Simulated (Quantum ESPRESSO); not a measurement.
**Beryllium (P6_3/mmc): functionals and potentials for phonons**

Aim: how far do the phonons of Beryllium (P6_3/mmc) hang on the functional and the potentials?

Calculated with Quantum ESPRESSO 7.5; DFT LDA, scalar-relativistic, plane waves, PseudoDojo norm-conserving pseudopotentials.

Experimental background.

For Be, hexagonal close-packed (crystalline beryllium, reference value from earlier work), “D retention and material defects probed using Raman microscopy in JET limiter samples and beryllium-based synthesized samples” (2021, arxiv:2109.15077) quotes earlier work: Raman mode (E2g) 455 cm⁻¹ [literature value quoted in the methods section; measurement temperature and sample not …].

## (1) Starting point

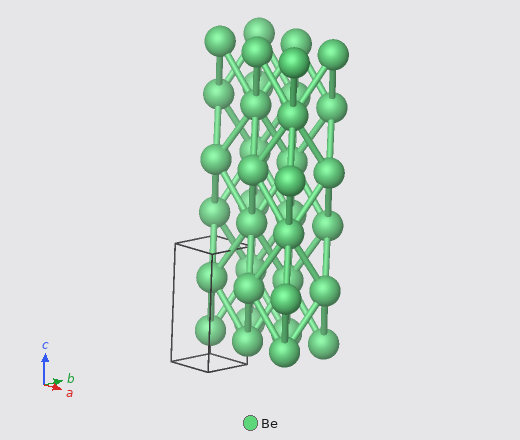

Start, viewed slightly off an axis; beryllium green. 3×2×3 cells are drawn.

## (2) A first look

Before anything dear is run, a loose run with smearing shows whether this is a metal and how far the cell is from rest.

Input file probe.in:

```
&control
   calculation = 'scf'
   prefix = 'x'
   outdir = './tmp'
   pseudo_dir = './pseudo'
   tprnfor = .true.
   tstress = .true.
   verbosity = 'high'
/
&system
   ibrav = 0
   nat = 2
   ntyp = 1
   ecutwfc = 88.0
   occupations = 'smearing'
   smearing = 'gaussian'
   degauss = 0.01
/
&electrons
   conv_thr = 1.0d-07
   mixing_beta = 0.7
   electron_maxstep = 100
/
ATOMIC_SPECIES
 Be      9.0122  Be.upf
CELL_PARAMETERS angstrom
     2.285300000    0.000000000    0.000000000
    -1.142650000    1.979127855    0.000000000
     0.000000000    0.000000000    3.584200000
ATOMIC_POSITIONS crystal
 Be     0.333333333   0.666666667   0.250000000
 Be     0.666666667   0.333333333   0.750000000
K_POINTS automatic
 9 9 6 0 0 0
```

Started as:

```console
$ OMP_NUM_THREADS=1 mpirun -n 4 pw.x -nk 4 -in probe.in > probe.out
```

Log:

```text
[banners, grids, parts of the stress and lines that vanish by symmetry left out]
Program PWSCF v.7.5
     Message from routine setup:
     using ibrav=0 with symmetry is DISCOURAGED, use correct ibrav instead
[...]
kinetic-energy cutoff     =      88.0000  Ry
     charge density cutoff     =     352.0000  Ry
     scf convergence threshold =      1.0E-07
[...]
Exchange-correlation= SLA  PW   NOGX NOGC
                           (   1   4   0   0   0   0   0)
[...]
24 Sym. Ops., with inversion, found (12 have fractional translation)
[...]
(     0          1          0      )
                  (     0          0          1      )
[...]
(  0.0000000  1.0000000  0.0000000 )
                  (  0.0000000  0.0000000  1.0000000 )
[...]
(     0         -1          0      )       (  0.0000000 )
[...]
(  0.0000000  0.0000000  1.0000000 )
[...]
(    -1          0          0      )
                  (     0          0          1      )
[...]
( -0.8660254 -0.5000000  0.0000000 )
                  (  0.0000000  0.0000000  1.0000000 )
[...]
number of k points=    48  Gaussian smearing, width (Ry)=  0.0100
[...]
End of self-consistent calculation
[...]
the Fermi energy is     8.0421 ev
!    total energy              =     -55.31912760 Ry
[...]
convergence has been achieved in   4 iterations
[...]
atom    1 type  1   force =     0.00000000    0.00000000    0.00000000
     atom    2 type  1   force =     0.00000000    0.00000000    0.00000000
[...]
Total force =     0.000000     Total SCF correction =     0.000000
[...]
total   stress  (Ry/bohr**3)                   (kbar)     P=      -81.67
[...]
XML data file, charge density, pseudopotentials, collected wavefunctions

   JOB DONE.
```

Elapsed: 2.8 s, on 4 MPI ranks of Intel Xeon at 2.70GHz, shared host.

This step gave:

```
volume per atom   : 8.105 Å³
pressure          : -8.167 GPa
gap on the k-mesh : 0 eV
```

No gap opens on this mesh, so smearing is kept; the start stands at -8.2 GPa.

## (3) Relaxing the cell and atoms

The relaxation runs at a cutoff a fifth above that of the response, since stress converges more slowly with the basis than frequencies do. Forces and stress are brought to rest with tight thresholds.

Input file relax.in:

```
&control
   calculation = 'vc-relax'
   prefix = 'x'
   outdir = './tmp'
   pseudo_dir = './pseudo'
   tprnfor = .true.
   tstress = .true.
   forc_conv_thr = 2.0d-05
   etot_conv_thr = 1.0d-07
   nstep = 40
/
&system
   ibrav = 0
   nat = 2
   ntyp = 1
   ecutwfc = 106
   occupations = 'smearing'
   smearing = 'mv'
   degauss = 0.02
/
&electrons
   conv_thr = 1.0d-11
   mixing_beta = 0.7
   electron_maxstep = 100
/
&ions
/
&cell
   press_conv_thr = 0.2
/
ATOMIC_SPECIES
 Be      9.0122  Be.upf
CELL_PARAMETERS angstrom
     2.285300000    0.000000000    0.000000000
    -1.142650000    1.979127855    0.000000000
     0.000000000    0.000000000    3.584200000
ATOMIC_POSITIONS crystal
 Be     0.333333333   0.666666667   0.250000000
 Be     0.666666667   0.333333333   0.750000000
K_POINTS automatic
 18 18 10 0 0 0
```

Started as:

```console
$ OMP_NUM_THREADS=1 mpirun -n 4 pw.x -nk 4 -in relax.in > relax.out
```

Log:

```text
[banners, grids, parts of the stress and lines that vanish by symmetry left out]
[banner, memory and clock lines left out]
Program PWSCF v.7.5

[...]
kinetic-energy cutoff     =     106.0000  Ry
     charge density cutoff     =     424.0000  Ry
     scf convergence threshold =      1.0E-11
[...]
energy convergence thresh.=      1.0E-07
     force convergence thresh. =      2.0E-05
     press convergence thresh. =      2.0E-01
     Exchange-correlation= SLA  PW   NOGX NOGC
                           (   1   4   0   0   0   0   0)
[...]
24 Sym. Ops., with inversion, found (12 have fractional translation)
[...]
number of k points=   222  Marzari-Vanderbilt smearing, width (Ry)=  0.0200
[...]
End of self-consistent calculation
[...]
the Fermi energy is     8.4784 ev
!    total energy              =     -55.31765520 Ry
[...]
convergence has been achieved in   6 iterations
[...]
atom    1 type  1   force =    -0.00000000   -0.00000000    0.00000000
     atom    2 type  1   force =     0.00000000    0.00000000    0.00000000
     Total force =     0.000000     Total SCF correction =     0.000000
[...]
total   stress  (Ry/bohr**3)                   (kbar)     P=      -81.01
[...]
number of bfgs steps    =   0
[...]
CELL_PARAMETERS (angstrom)
[...]
ATOMIC_POSITIONS (crystal)
Be               0.3333333330        0.6666666670        0.2500000000
Be               0.6666666670        0.3333333330        0.7500000000
[...]
New effective cutoffs (rho, wfc):  435.95  109.22
[...]
End of self-consistent calculation
[...]
the Fermi energy is     8.8895 ev
!    total energy              =     -55.31946334 Ry
[...]
convergence has been achieved in   4 iterations
[...]
atom    1 type  1   force =     0.00000000    0.00000000    0.00000000
     atom    2 type  1   force =    -0.00000000   -0.00000000    0.00000000
     Total force =     0.000000     Total SCF correction =     0.000000
[...]
total   stress  (Ry/bohr**3)                   (kbar)     P=      -34.95
[...]
number of bfgs steps    =   1
[...]
CELL_PARAMETERS (angstrom)
[...]
ATOMIC_POSITIONS (crystal)
Be               0.3333333330        0.6666666670        0.2500000000
Be               0.6666666670        0.3333333330        0.7500000000
[...]
New effective cutoffs (rho, wfc):  446.26  111.88
[...]
End of self-consistent calculation
[...]
the Fermi energy is     9.2138 ev
!    total energy              =     -55.31984042 Ry
[...]
convergence has been achieved in   6 iterations
[...]
atom    1 type  1   force =     0.00000000    0.00000000    0.00000000
     atom    2 type  1   force =    -0.00000000   -0.00000000   -0.00000000
     Total force =     0.000000     Total SCF correction =     0.000000
[...]
total   stress  (Ry/bohr**3)                   (kbar)     P=        3.71
[...]
number of bfgs steps    =   2
[...]
CELL_PARAMETERS (angstrom)
[...]
ATOMIC_POSITIONS (crystal)
[...]
New effective cutoffs (rho, wfc):  445.60  111.72
[...]
End of self-consistent calculation
[...]
the Fermi energy is     9.1889 ev
!    total energy              =     -55.31984477 Ry
[...]
convergence has been achieved in   4 iterations
[...]
atom    1 type  1   force =     0.00000000    0.00000000   -0.00000000
     atom    2 type  1   force =    -0.00000000   -0.00000000    0.00000000
     Total force =     0.000000     Total SCF correction =     0.000000
[...]
total   stress  (Ry/bohr**3)                   (kbar)     P=        0.14
[...]
number of bfgs steps    =   3
[...]
CELL_PARAMETERS (angstrom)
[...]
ATOMIC_POSITIONS (crystal)
[...]
New effective cutoffs (rho, wfc):  445.66  111.75
[...]
End of self-consistent calculation
[...]
the Fermi energy is     9.1891 ev
!    total energy              =     -55.31984504 Ry
[...]
convergence has been achieved in   4 iterations
[...]
atom    1 type  1   force =     0.00000000    0.00000000    0.00000000
     atom    2 type  1   force =     0.00000000    0.00000000    0.00000000
     Total force =     0.000000     Total SCF correction =     0.000000
[...]
total   stress  (Ry/bohr**3)                   (kbar)     P=       -0.07
[...]
number of bfgs steps    =   4
[...]
CELL_PARAMETERS (angstrom)
[...]
ATOMIC_POSITIONS (crystal)
[...]
New effective cutoffs (rho, wfc):  445.71  111.76
[...]
End of self-consistent calculation
[...]
the Fermi energy is     9.1902 ev
!    total energy              =     -55.31984506 Ry
[...]
convergence has been achieved in   3 iterations
[...]
atom    1 type  1   force =     0.00000000   -0.00000000    0.00000000
     atom    2 type  1   force =     0.00000000    0.00000000   -0.00000000
     Total force =     0.000000     Total SCF correction =     0.000000
[...]
total   stress  (Ry/bohr**3)                   (kbar)     P=       -0.01
[...]
bfgs converged in   6 scf cycles and   5 bfgs steps
[...]
End of BFGS Geometry Optimization
     Final enthalpy           =     -55.3198450556 Ry
     File ./tmp/x.bfgs deleted, as requested
[...]
CELL_PARAMETERS (angstrom)
[...]
ATOMIC_POSITIONS (crystal)
Be               0.3333333330        0.6666666670        0.2500000000
Be               0.6666666670        0.3333333330        0.7500000000
[...]
Final scf calculation at the relaxed structure.
[...]
kinetic-energy cutoff     =     106.0000  Ry
     charge density cutoff     =     424.0000  Ry
     scf convergence threshold =      1.0E-13
[...]
press convergence thresh. =      2.0E-01
     Exchange-correlation= SLA  PW   NOGX NOGC
                           (   1   4   0   0   0   0   0)
[...]
24 Sym. Ops., with inversion, found (12 have fractional translation)
[...]
number of k points=   222  Marzari-Vanderbilt smearing, width (Ry)=  0.0200
[...]
c_bands:  1 eigenvalues not converged
     c_bands:  1 eigenvalues not converged
     c_bands:  1 eigenvalues not converged
     c_bands:  2 eigenvalues not converged
     c_bands:  1 eigenvalues not converged
     c_bands:  1 eigenvalues not converged
     c_bands:  1 eigenvalues not converged
[...]
End of self-consistent calculation
[...]
the Fermi energy is     9.1902 ev
!    total energy              =     -55.31983882 Ry
[...]
convergence has been achieved in   7 iterations
[...]
atom    1 type  1   force =    -0.00000000    0.00000000   -0.00000000
     atom    2 type  1   force =    -0.00000000   -0.00000000    0.00000000
     Total force =     0.000000     Total SCF correction =     0.000000
[...]
total   stress  (Ry/bohr**3)                   (kbar)     P=       -0.02
[...]
XML data file, charge density, pseudopotentials, collected wavefunctions
```

Wall time 80 s (4 MPI ranks).

The steps of the relaxation:

| step | energy less that of the first step (eV) | largest force (eV/Å) | pressure (GPa) | volume (Å³) |
| --- | --- | --- | --- | --- |
| 1 | 0.0000 | 0.0000 | -8.10 | 16.21 |
| 2 | -0.0246 | 0.0000 | -3.50 | 15.55 |
| 3 | -0.0297 | 0.0000 | 0.37 | 15.07 |
| 4 | -0.0298 | 0.0000 | 0.01 | 15.11 |
| 5 | -0.0298 | 0.0000 | -0.01 | 15.12 |
| 6 | -0.0298 | 0.0000 | 0.00 | 15.12 |
| 7 | -0.0297 | 0.0000 | 0.00 | 15.12 |

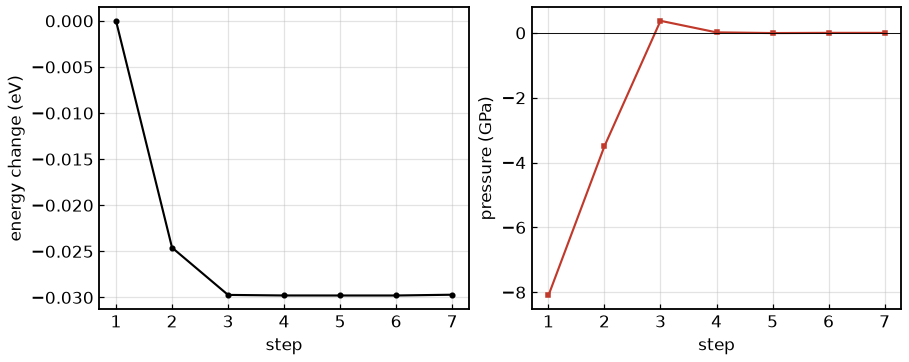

Energy and pressure along the relaxation.

| conventional cell, symmetrised | before | after | change |
| --- | --- | --- | --- |
| a (Å) | 2.285 | 2.226 | -2.6 % |
| b (Å) | 2.285 | 2.226 | -2.6 % |
| c (Å) | 3.584 | 3.524 | -1.7 % |
| volume (Å³/atom) | 8.11 | 7.56 | -6.8 % |

Final coordinates:

```
CELL_PARAMETERS angstrom
2.22554 0.00000 0.00000
-1.11277 1.92737 0.00000
0.00000 0.00000 3.52394
ATOMIC_POSITIONS crystal
Be 0.33333 0.66667 0.25000
Be 0.66667 0.33333 0.75000
```

The last row of the table of steps is pw.x's closing run on a basis chosen anew for the final cell, so its energy can jump.

This step gave:

- volume per atom: 7.558 Å³
- pressure: -0.001667 GPa

The volume changes by -6.8 % from the cell with which this run began.

## (4) Ground state

The response is built on this ground state, so it is converged far tighter than an energy would need. Smearing stays on, as the first look found no gap above 0.3 eV.

Input file scf.in:

```
&control
   calculation = 'scf'
   prefix = 'x'
   outdir = './tmp'
   pseudo_dir = './pseudo'
   tprnfor = .true.
   tstress = .true.
/
&system
   ibrav = 0
   nat = 2
   ntyp = 1
   ecutwfc = 88.0
   occupations = 'smearing'
   smearing = 'mv'
   degauss = 0.02
/
&electrons
   conv_thr = 1.0d-12
   mixing_beta = 0.7
   electron_maxstep = 100
/
ATOMIC_SPECIES
 Be      9.0122  Be.upf
CELL_PARAMETERS angstrom
     2.225536819    0.000000000    0.000000000
    -1.112768410    1.927371422    0.000000000
     0.000000000    0.000000000    3.523936857
ATOMIC_POSITIONS crystal
 Be     0.333333333   0.666666667   0.250000000
 Be     0.666666667   0.333333333   0.750000000
K_POINTS automatic
 20 20 10 0 0 0
```

Started as:

```console
$ OMP_NUM_THREADS=1 mpirun -n 4 pw.x -nk 4 -in scf.in > scf.out
```

Log:

```text
[banners, grids, parts of the stress and lines that vanish by symmetry left out]
[banner, memory and clock lines left out]
Program PWSCF v.7.5

[...]
kinetic-energy cutoff     =      88.0000  Ry
     charge density cutoff     =     352.0000  Ry
     scf convergence threshold =      1.0E-12
[...]
Exchange-correlation= SLA  PW   NOGX NOGC
                           (   1   4   0   0   0   0   0)
[...]
24 Sym. Ops., with inversion, found (12 have fractional translation)
[...]
number of k points=   264  Marzari-Vanderbilt smearing, width (Ry)=  0.0200
[...]
End of self-consistent calculation
[...]
the Fermi energy is     8.9580 ev
!    total energy              =     -55.31984285 Ry
[...]
convergence has been achieved in   6 iterations
[...]
atom    1 type  1   force =     0.00000000    0.00000000    0.00000000
     atom    2 type  1   force =    -0.00000000   -0.00000000    0.00000000
     Total force =     0.000000     Total SCF correction =     0.000000
[...]
total   stress  (Ry/bohr**3)                   (kbar)     P=        0.15
[...]
XML data file, charge density, pseudopotentials, collected wavefunctions
```

Elapsed: 13 s, on 4 MPI ranks.

This step gave:

| Property | Result |
| --- | --- |
| pressure | 0.01467 GPa |

The cell stands at 0.015 GPa, close enough for phonons.

(Part 1 of 4 ends here.)

[Host names and launcher messages were left out of these logs when they were recorded.]

[Logs are printed without paths, hosts, clocks, repeated set-up lines and the standing remarks that a program may print on its own settings, such as how far it seeks lower states.]

[Hosts, paths, dates, database ids (printed as entryN), source tags and the programs' standing remarks are cut or masked in the printed files.]
